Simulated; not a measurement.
# Charge state 0 of N_O in ZnO (P6_3mc)

Aim: the structure, spin and electronic states of N_O in ZnO (P6_3mc) with charge 0. The model is a cell of 72 host atoms with 1 O taken out and 1 N put in.

Main program and level: unnamed code; plane-wave PAW DFT, r2SCAN; relaxation and single points of a defect supercell.

### Step 1. Starting point

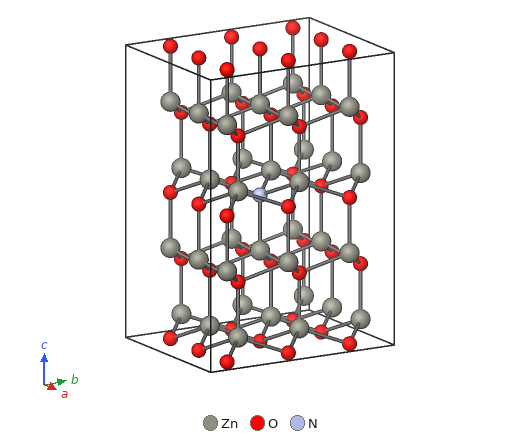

The starting structure, seen slightly off an axis (zinc grey, oxygen red, nitrogen light blue). Some periodic images of atoms are drawn too.

The cell holds 72 atoms: 36 Zn, 35 O and 1 N. Cell: a = 9.705 Å, b = 9.705 Å, c = 10.424 Å, α = 90.0°, β = 90.0°, γ = 120.0°. It derives from ZnO (space group P6_3mc). Nearest the centre at fractional (0.556, 0.444, 0.440): N35 at 0.00 Å, Zn30 at 1.97 Å, Zn62 at 1.97 Å, Zn38 at 1.97 Å, Zn33 at 1.98 Å, O32 at 3.21 Å, O64 at 3.21 Å, O28 at 3.21 Å.

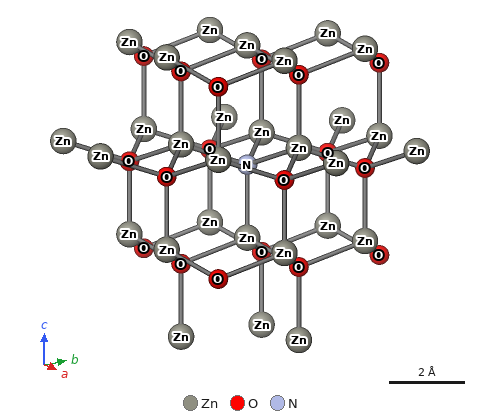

The atoms within 5 Å of the centre.

The host's dielectric constants go in as inputs: (5.30, 5.30, 5.34) for the electrons alone, (10.07, 10.07, 10.93) with the ions, from a response run on this crystal (DFPT, PBEsol) at that run's own cell.

The cell's shortest repeat is 9.7 Å.

Spin is on, and the cell's moment is fixed at 1 μB.

### Step 2. Relaxing the atoms, r2SCAN

Each atom starts 0.05 Å or so off its site in a random direction: a symmetric start keeps its symmetry, and would miss off-centre moves and Jahn–Teller distortions. Forces are taken at one point at (¼, ¼, ¼). The electron count is odd, so at least one spin is unpaired; this run locks the moment at 1 μB.

Input file q0_M1.relax/input.yaml:

```yaml
crystal:
  lattice:
    - [9.70468648, 0.0, 0.0]
    - [-4.85234324, 8.40450503, 0.0]
    - [0.0, 0.0, 10.424417]
  atoms:
    - { symbol: Zn, position: [0.22222222, 0.11111111, 0.25020876] }
    - { symbol: Zn, position: [0.11111111, 0.22222222, 0.00020876] }
    - { symbol: O, position: [0.22222222, 0.11111111, 0.43994624] }
    - { symbol: O, position: [0.11111111, 0.22222222, 0.18994624] }
    - { symbol: Zn, position: [0.22222222, 0.11111111, 0.75020876] }
    - { symbol: Zn, position: [0.11111111, 0.22222222, 0.50020876] }
    - { symbol: O, position: [0.22222222, 0.11111111, 0.93994624] }
    - { symbol: O, position: [0.11111111, 0.22222222, 0.68994624] }
    - { symbol: Zn, position: [0.22222222, 0.44444444, 0.25020876] }
    - { symbol: Zn, position: [0.11111111, 0.55555556, 0.00020876] }
    - { symbol: O, position: [0.22222222, 0.44444444, 0.43994624] }
    - { symbol: O, position: [0.11111111, 0.55555556, 0.18994624] }
    - { symbol: Zn, position: [0.22222222, 0.44444444, 0.75020876] }
    - { symbol: Zn, position: [0.11111111, 0.55555556, 0.50020876] }
    - { symbol: O, position: [0.22222222, 0.44444444, 0.93994624] }
    - { symbol: O, position: [0.11111111, 0.55555556, 0.68994624] }
    - { symbol: Zn, position: [0.22222222, 0.77777778, 0.25020876] }
    - { symbol: Zn, position: [0.11111111, 0.88888889, 0.00020876] }
    - { symbol: O, position: [0.22222222, 0.77777778, 0.43994624] }
    - { symbol: O, position: [0.11111111, 0.88888889, 0.18994624] }
    - { symbol: Zn, position: [0.22222222, 0.77777778, 0.75020876] }
    - { symbol: Zn, position: [0.11111111, 0.88888889, 0.50020876] }
    - { symbol: O, position: [0.22222222, 0.77777778, 0.93994624] }
    - { symbol: O, position: [0.11111111, 0.88888889, 0.68994624] }
    - { symbol: Zn, position: [0.55555556, 0.11111111, 0.25020876] }
    - { symbol: Zn, position: [0.44444444, 0.22222222, 0.00020876] }
    - { symbol: O, position: [0.55555556, 0.11111111, 0.43994624] }
    - { symbol: O, position: [0.44444444, 0.22222222, 0.18994624] }
    - { symbol: Zn, position: [0.55555556, 0.11111111, 0.75020876] }
    - { symbol: Zn, position: [0.44444444, 0.22222222, 0.50020876] }
    - { symbol: O, position: [0.55555556, 0.11111111, 0.93994624] }
    - { symbol: O, position: [0.44444444, 0.22222222, 0.68994624] }
    - { symbol: Zn, position: [0.55555556, 0.44444444, 0.25020876] }
    - { symbol: Zn, position: [0.44444444, 0.55555556, 0.00020876] }
    - { symbol: "N", position: [0.55555556, 0.44444444, 0.43994624] }
    - { symbol: O, position: [0.44444444, 0.55555556, 0.18994624] }
    - { symbol: Zn, position: [0.55555556, 0.44444444, 0.75020876] }
    - { symbol: Zn, position: [0.44444444, 0.55555556, 0.50020876] }
    - { symbol: O, position: [0.55555556, 0.44444444, 0.93994624] }
    - { symbol: O, position: [0.44444444, 0.55555556, 0.68994624] }
    - { symbol: Zn, position: [0.55555556, 0.77777778, 0.25020876] }
    - { symbol: Zn, position: [0.44444444, 0.88888889, 0.00020876] }
    - { symbol: O, position: [0.55555556, 0.77777778, 0.43994624] }
    - { symbol: O, position: [0.44444444, 0.88888889, 0.18994624] }
    - { symbol: Zn, position: [0.55555556, 0.77777778, 0.75020876] }
    - { symbol: Zn, position: [0.44444444, 0.88888889, 0.50020876] }
    - { symbol: O, position: [0.55555556, 0.77777778, 0.93994624] }
    - { symbol: O, position: [0.44444444, 0.88888889, 0.68994624] }
    - { symbol: Zn, position: [0.88888889, 0.11111111, 0.25020876] }
    - { symbol: Zn, position: [0.77777778, 0.22222222, 0.00020876] }
    - { symbol: O, position: [0.88888889, 0.11111111, 0.43994624] }
    - { symbol: O, position: [0.77777778, 0.22222222, 0.18994624] }
    - { symbol: Zn, position: [0.88888889, 0.11111111, 0.75020876] }
    - { symbol: Zn, position: [0.77777778, 0.22222222, 0.50020876] }
    - { symbol: O, position: [0.88888889, 0.11111111, 0.93994624] }
    - { symbol: O, position: [0.77777778, 0.22222222, 0.68994624] }
    - { symbol: Zn, position: [0.88888889, 0.44444444, 0.25020876] }
    - { symbol: Zn, position: [0.77777778, 0.55555556, 0.00020876] }
    - { symbol: O, position: [0.88888889, 0.44444444, 0.43994624] }
    - { symbol: O, position: [0.77777778, 0.55555556, 0.18994624] }
    - { symbol: Zn, position: [0.88888889, 0.44444444, 0.75020876] }
    - { symbol: Zn, position: [0.77777778, 0.55555556, 0.50020876] }
    - { symbol: O, position: [0.88888889, 0.44444444, 0.93994624] }
    - { symbol: O, position: [0.77777778, 0.55555556, 0.68994624] }
    - { symbol: Zn, position: [0.88888889, 0.77777778, 0.25020876] }
    - { symbol: Zn, position: [0.77777778, 0.88888889, 0.00020876] }
    - { symbol: O, position: [0.88888889, 0.77777778, 0.43994624] }
    - { symbol: O, position: [0.77777778, 0.88888889, 0.18994624] }
    - { symbol: Zn, position: [0.88888889, 0.77777778, 0.75020876] }
    - { symbol: Zn, position: [0.77777778, 0.88888889, 0.50020876] }
    - { symbol: O, position: [0.88888889, 0.77777778, 0.93994624] }
    - { symbol: O, position: [0.77777778, 0.88888889, 0.68994624] }
  host:
    repeats: [3, 3, 2]
    atoms:
      - { symbol: Zn, position: [0.66666667, 0.33333333, 0.50041752] }
      - { symbol: Zn, position: [0.33333333, 0.66666667, 0.00041752] }
      - { symbol: O, position: [0.66666667, 0.33333333, 0.87989248] }
      - { symbol: O, position: [0.33333333, 0.66666667, 0.37989248] }
basis:
  ecutwfc: 500
  xc_grid: 2
hamiltonian:
  xc: r2scan
  pseudopotentials: { kind: paw, paw: { folder: soft_1 } }
kpoints:
  mp_grid: { grid: [1, 1, 1], shift: [0.25, 0.25, 0.25] }
magnetization:
  spin_polarized: true
  initial_magnetization: 1
  spin_locking: { lock_magnetization: hard }
scf:
  occupations: { method: fixed }
  max_iter: 100
output:
  forces: true
  charged_corrections:
    epsilon: [5.3, 5.3, 5.34]
    static_epsilon: [10.07, 10.07, 10.93]
    defect_position: [0.555556, 0.444444, 0.439946]
relax:
  f_tol: 0.02
  max_steps: 80
  random_displacement: { amplitude: 0.05, seed: 6962 }
checkpoint:
  write: "../q0_M1.relax.run"
  compress: false
  write_wavefunctions: true
  write_every: 100000
```

Launch:

```sh
dft run input.yaml --threads 4 --pin off --max-ram 15073MiB --backend cpu --events-out ev --progress --plain --runs-dir out
```

Numbers of over 12 decimals in the logs are rounded to 6 here.

Log:

```text
[... repeated set-up lines and file paths are left out, and long positions are rounded to six places ...]
Warning: This run holds its total moment fixed (magnetization.spin_locking.lock_magnetization: hard) and mixes its density by anderson or broyden (scf.mixing.algorithm, typed or taken by auto). [...]
Engine: dft, aarch64-unknown-linux-gnu
Pseudopotentials: kind: paw
Pseudopotential: Zn, paw, valence charge 12, recommended cutoff 500 eV (meta_gga), soft_1/Zn.paw
Pseudopotential: O, paw, valence charge 6, recommended cutoff 500 eV (meta_gga), soft_1/O.paw
Pseudopotential: N, paw, valence charge 5, recommended cutoff 500 eV (meta_gga), soft_1/N.paw
Functional definition: r2SCAN
  parameter k0 = 0.174
  parameter k1 = 0.065
  parameter a1 = 4.9479
  exchange = r2scan_x(k0 = k0, k1 = k1, a1 = a1)
  correlation = r2scan_c
Crystal: 72 atoms, lattice volume = 850.248 Å³
Basis set: ecut = 500 eV, 21561 PW (Γ), exchange–correlation on 144×144×160 points (8 copies of the dense FFT grid, shifted against one another)
Bands: 396, of which v1, the nominal top of the filled ones, is band 324 counted from 1 (323 counted from 0)
Symmetry: 1 space group operations
k-points: 1
Non-local potential: Zn, projectors of the file, l = 0: 2, l = 1: 2, l = 2: 3, l = 3: 1
Non-local potential: O, projectors of the file, l = 0: 2, l = 1: 2, l = 2: 1
Non-local potential: N, projectors of the file, l = 0: 2, l = 1: 2, l = 2: 1
PAW form: soft (Blöchl's): semilocal exchange-correlation on the pseudo side does not see the compensation charge
PAW frozen core: Zn, regenerated for the run's functional (the file was generated under x = pbe(κ = 0.804, μ = 0.219515), c = pbe(β = 0.066725))
PAW frozen core: O, regenerated for the run's functional (the file was generated under x = pbe(κ = 0.804, μ = 0.219515), c = pbe(β = 0.066725))
PAW frozen core: N, regenerated for the run's functional (the file was generated under x = pbe(κ = 0.804, μ = 0.219515), c = pbe(β = 0.066725))
PAW one-centre angular grid: Zn, 590 points (default); XC on 160 Gauss nodes
PAW one-centre angular grid: O, 302 points (default); XC on 160 Gauss nodes
PAW one-centre angular grid: N, 302 points (default); XC on 160 Gauss nodes
Initial density: superposition of atomic densities (chi_scale 0.1, normalization cell, long waves kept (reshape's long-wave potential 0.23 eV rms))
Starting moments: Σ|m| = 1 μB on 72 of 72 sites
Initial wavefunctions: pseudopotential atomic-orbital guess
Functional: x = r2scan, c = r2scan; τ floored in thin density (d = 2e-4 eV/Å³)
SCF iter   1: F=—  HF=-140050.262352 eV  |F-HF|=—  |Δ(HF+E_count)|=         —  Δρ=6.34e-2 (↑6.17e-2 ↓6.34e-2)  dr2=8.01e1  dr2_τ=4.99e-1  dr2_m=5.65e-2  M=1.000 μB ∫|m|=1.065 μB  β_m=1.20  ethr=3.10e-3  ⟨swp⟩=4.0  Hψ=2890  notcnv=0  defer=138
preconditioner: auto → Resta (q_TF=auto, 2.607 Å⁻¹)  ε∞=5.8  [insulator: Δε(μ)=0.074 eV  Ē_g=14.765 eV  n_scr=242 (ndim 8)  ℏωp=32.4 eV  f_vac=0.000  ε∞_Penn≈5.8]
spin=Collinear: Resta preconditioning applied to the charge; magnetization (m = ρ↑ − ρ↓) channel mixes plain (no charge-response kernel on spin).
SCF iter   2: F=—  HF=-140033.529236 eV  |F-HF|=—  |Δ(HF+E_count)|=    1.67e1  Δρ=3.31e-2 (↑3.31e-2 ↓3.23e-2)  dr2=2.51e1  dr2_τ=1.08e-1  dr2_m=2.81e-2  M=1.000 μB ∫|m|=1.201 μB  β_m=1.20  ethr=3.10e-3  ⟨swp⟩=2.0  Hψ=1448  notcnv=0  defer=138  κ⁻¹=1.0e0(r=1)
SCF iter   3: F=—  HF=-140031.004318 eV  |F-HF|=—  |Δ(HF+E_count)|=    2.52e0  Δρ=1.40e-2 (↑1.00e-2 ↓1.40e-2)  dr2=4.22e0  dr2_τ=3.18e-2  dr2_m=1.33e-1  M=1.000 μB ∫|m|=1.312 μB  β_m=1.20  ethr=3.10e-3  ⟨swp⟩=2.0  Hψ=1341  notcnv=0  defer=139  κ⁻¹=4.4e-2(r=2)
SCF iter   4: F=—  HF=-140030.660656 eV  |F-HF|=—  |Δ(HF+E_count)|=   3.44e-1  Δρ=8.74e-3 (↑8.01e-3 ↓8.74e-3)  dr2=2.18e0  dr2_τ=1.43e-2  dr2_m=7.21e-3  M=1.000 μB ∫|m|=1.231 μB  β_m=1.20  ethr=6.53e-4  ⟨swp⟩=2.0  Hψ=1242  notcnv=0  defer=140  κ⁻¹=1.5e-2(r=3)
SCF iter   5: F=—  HF=-140030.728141 eV  |F-HF|=—  |Δ(HF+E_count)|=   6.75e-2  Δρ=4.08e-3 (↑4.03e-3 ↓4.08e-3)  dr2=2.99e-1  dr2_τ=5.81e-3  dr2_m=1.06e-2  M=1.000 μB ∫|m|=1.189 μB  β_m=1.20  ethr=3.36e-4  ⟨swp⟩=2.5  Hψ=1447  notcnv=0  defer=140  κ⁻¹=2.4e-3(r=4)
SCF iter   6: F=—  HF=-140030.884368 eV  |F-HF|=—  |Δ(HF+E_count)|=   1.56e-1  Δρ=3.05e-3 (↑2.93e-3 ↓3.05e-3)  dr2=1.65e-1  dr2_τ=1.54e-3  dr2_m=2.44e-3  M=1.000 μB ∫|m|=1.177 μB  β_m=1.20  ethr=4.62e-5  ⟨swp⟩=2.5  Hψ=1242  notcnv=0  defer=141  κ⁻¹=1.1e-3(r=5)
SCF iter   7: F=—  HF=-140030.981485 eV  |F-HF|=—  |Δ(HF+E_count)|=   9.71e-2  Δρ=1.21e-3 (↑1.17e-3 ↓1.21e-3)  dr2=2.93e-2  dr2_τ=2.59e-4  dr2_m=2.42e-4  M=1.000 μB ∫|m|=1.167 μB  β_m=1.20  ethr=2.55e-5  ⟨swp⟩=2.5  Hψ=1242  notcnv=0  defer=141  κ⁻¹=3.7e-4(r=6)
SCF iter   8: F=—  HF=-140030.974433 eV  |F-HF|=—  |Δ(HF+E_count)|=   7.05e-3  Δρ=6.21e-4 (↑5.35e-4 ↓6.21e-4)  dr2=5.98e-3  dr2_τ=4.83e-5  dr2_m=7.20e-5  M=1.000 μB ∫|m|=1.168 μB  β_m=1.20  ethr=4.53e-6  ⟨swp⟩=2.5  Hψ=1242  notcnv=0  defer=141  κ⁻¹=2.7e-5(r=7)
SCF iter   9: F=—  HF=-140030.974601 eV  |F-HF|=—  |Δ(HF+E_count)|=   1.68e-4  Δρ=4.51e-4 (↑3.20e-4 ↓4.51e-4)  dr2=2.40e-3  dr2_τ=1.34e-5  dr2_m=7.94e-5  M=1.000 μB ∫|m|=1.169 μB  β_m=1.20  ethr=9.24e-7  ⟨swp⟩=2.0  Hψ=1373  notcnv=0  defer=141  κ⁻¹=1.0e-5(r=8)
[...]
relax step   5: F+E_penalty+E_count = -140032.15797317 eV  Δ(F+E_penalty+E_count) = +2.257e-2 eV  max|allowed force component| = 3.516e-1 eV/Å  Δτ_max = 0.1002 Å  (13 SCF iters, dr2 threshold 1.34e-6 eV, rejected (line search))
relax step   6: F+E_penalty+E_count = -140032.19489252 eV  Δ(F+E_penalty+E_count) = -1.435e-2 eV  max|allowed force component| = 4.869e-2 eV/Å  Δτ_max = 0.0351 Å  (15 SCF iters, accepted)
relax step   7: F+E_penalty+E_count = -140032.19049004 eV  Δ(F+E_penalty+E_count) = +4.402e-3 eV  max|allowed force component| = 1.334e-1 eV/Å  Δτ_max = 0.0275 Å  (12 SCF iters, rejected (line search))
[...]
relax step   8: F+E_penalty+E_count = -140032.19619227 eV  Δ(F+E_penalty+E_count) = -1.300e-3 eV  max|allowed force component| = 1.905e-2 eV/Å  Δτ_max = 0.0090 Å  (12 SCF iters, accepted)
NSCF: frozen V_eff on 1 k-points
the band table was solved once a step of the walk had ended and its energy, with any forces and stress, was formed, with the checks that follow a solve (3040 applications of the Hamiltonian). They found nothing against the state; [...]
iter 1 solved again at ethr=5.08e-12 eV; its pass at ethr=3.10e-3 eV (dr2=3.29e-8 eV) is discarded
SCF iter   1: F=—  HF=-140032.196192 eV  |F-HF|=—  |Δ(HF+E_count)|=         —  Δρ=1.07e-6 (↑1.07e-6 ↓1.06e-6)  dr2=3.30e-8  dr2_τ=2.01e-10  dr2_m=6.37e-10  M=1.000 μB ∫|m|=1.170 μB  β_m=1.20  ethr=5.08e-12  ⟨swp⟩=2.0  Hψ=2827  notcnv=0
SCF iter   2: F=-140032.196192 eV  HF=-140032.196192 eV  |F-HF|=2.04e-10  |Δ(HF+E_count)|=   2.65e-9  Δρ=8.47e-7 (↑7.76e-7 ↓8.47e-7)  dr2=1.99e-8  dr2_τ=1.09e-10  dr2_m=2.78e-10  M=1.000 μB ∫|m|=1.170 μB  ethr=5.08e-12  ⟨swp⟩=2.5  Hψ=1735  notcnv=0
SCF 9 converged in 2 iterations: F = -140032.196192 eV  dr2 = 1.99e-8
NSCF: frozen V_eff on 1 k-points
the band table was solved once a step of the walk had ended and its energy, with any forces and stress, was formed, with the checks that follow a solve (2247 applications of the Hamiltonian). They found nothing against the state; [...]
SCF converged after 2 iterations
Stability not checked: this state was not tested for a lower state beside it, because the mixer in use, unlike msr1, does not test its closes by its own steps (another_mixer; see scf.mixing.algorithm and scf.lower_state_search)
Magnetization: 1.0000 μB (324.0000 up, 323.0000 down)
Absolute magnetization: 1.1796 μB (∫|ρ↑−ρ↓|, with the PAW one-centre terms)
Spin contamination: 0.0064 ħ² per cell (⟨S²⟩ above its minimum at these occupations)
Per-site moments (μB) at R_I (Å): [(0.000255113, 0.813819), (0.000345359, 0.811788), (-0.000719902, 0.807741), [... 69 left out ...]
Free energy (F): -140032.196192 eV
Harris-Foulkes:  -140032.196192 eV  (|F-HF|=2.04e-10)
Internal energy: -140032.196192 eV  (E = F + TS)
E sigma→0 (E₀):  -140032.196192 eV
Fermi energy:    6.915283 (↑ 6.805508, ↓ 6.915283) eV
--- Per-component energies (eV) ---
  E_band       = 859.014696
  E_kinetic    = 11295.120692
  E_local      = -79866.551539  (includes V_loc(G=0)·N_el)
  E_nonlocal   = 31789.113012
  E_hartree    = 30108.910190
  E_xc         = -5032.481321
  E_vxc        = -5466.567692  (∫ρ·V_xc dr)
  E_paw        = -74964.490127  (= ΣΔE_a)
  E_vpaw       = -17431.415509  (= ΣTr[D̂ρ^β])
  E_aug_tail   = 0.011517  (compensation charges beyond the density's cutoff)
  E_vtau       = 321.485725  (kinetic-family band-sum trace: ∫τ·v_τ [+ j·A + Jᵃ·Aᵃ] dr)
  E_ewald      = -53354.106904
  E_core_change = -7.721711  (= ΣΔE_core)
  E_smearing   = -0.000000  (= −TS)
  E_closure    = -0.000000  (closes the sum)
  Σ components = -140032.196192   (vs F -140032.196192, Δ=0.00e0)
--- Forces (eV/Å), atoms counted from 1 ---
  atom   1  Zn     0.00038160     0.00642413    -0.00171467
  atom   2  Zn     0.00100221     0.00052878     0.00287144
  [... 25 atoms left out ...]
  atom  28  O     -0.00585350    -0.00406012    -0.00439566
  [... 1 atom left out ...]
  atom  30  Zn    -0.00369914    -0.00434836    -0.00278172
  [... 1 atom left out ...]
  atom  32  O     -0.00156420    -0.00268101     0.01042218
  atom  33  Zn     0.00188039    -0.00043248     0.00829700
  [... 1 atom left out ...]
  atom  35  N     -0.01295923     0.00145049    -0.01886790
  [... 2 atoms left out ...]
  atom  38  Zn    -0.00492349     0.00595985     0.00575035
  [... 1 atom left out ...]
  atom  40  O     -0.00377853     0.00065209    -0.00510201
  [... 19 atoms left out ...]
  atom  60  O      0.00159966     0.00275514    -0.00271118
  [... 1 atom left out ...]
  atom  62  Zn    -0.00087211     0.00645847     0.00225110
  [... 1 atom left out ...]
  atom  64  O      0.00436345     0.00307619     0.00840461
  [... 8 atoms left out ...]
  max |Σ_I F_I| component: 1.13e-2 eV/Å
--- Band table (eV) ---
  k-point 0 ↑: bands = ["-12.0971", "-11.9921", "-11.9513", "-11.9226", [... 388 left out ...] "17.7630", "17.7788", "17.7998", "17.8308"]
  k-point 0 ↓: bands = ["-12.0822", "-11.9749", "-11.9356", "-11.9056", [... 388 left out ...] "17.7684", "17.7831", "17.8031", "17.8361"]
--- Relaxed structure (8 steps of the walk, 6 accepted, 0 SCFs on fresh bases) ---
  F+E_penalty+E_count = -140032.19619227 eV   max|allowed force component| = 1.905e-2 eV/Å
  atoms:
    - { symbol: Zn, position: [0.222605, 0.111074, 0.251209] }
    - { symbol: Zn, position: [0.111057, 0.222318, -2.5307126162919013e-5] }
    [... 25 atoms left out ...]
    - { symbol: O, position: [0.444792, 0.225440, 0.189620] }
    [... 1 atom left out ...]
    - { symbol: Zn, position: [0.447013, 0.225989, 0.500159] }
    [... 1 atom left out ...]
    - { symbol: O, position: [0.444060, 0.218621, 0.691416] }
    - { symbol: Zn, position: [0.550066, 0.448313, 0.252422] }
    [... 1 atom left out ...]
    - { symbol: N, position: [0.557244, 0.443112, 0.440383] }
    [... 2 atoms left out ...]
    - { symbol: Zn, position: [0.444782, 0.557844, 0.495531] }
    [... 1 atom left out ...]
    - { symbol: O, position: [0.446462, 0.553838, 0.685120] }
    [... 19 atoms left out ...]
    - { symbol: O, position: [0.773319, 0.554525, 0.190382] }
    [... 1 atom left out ...]
    - { symbol: Zn, position: [0.773960, 0.554372, 0.501780] }
    [... 1 atom left out ...]
    - { symbol: O, position: [0.781607, 0.556214, 0.692454] }
    [... 8 atoms left out ...]
```

Wall time 11 min (4 threads of Arm Neoverse V2, shared host); peak memory 5 GiB.

(Continued in part 2 of 2.)

[Logs are printed without paths, hosts, clocks, repeated set-up lines and the standing remarks that a program may print on its own settings, such as how far it seeks lower states.]

[Hosts, paths, dates, database ids (printed as entryN), source tags and the programs' standing remarks are cut or masked in the printed files.]

[A defect's name tells the site on which it was built; relaxed atoms can leave that site.]

[For some hosts the program warned that the k-mesh of the response run may be too coarse for force constants and the static dielectric constant; such warnings are not shown here.]
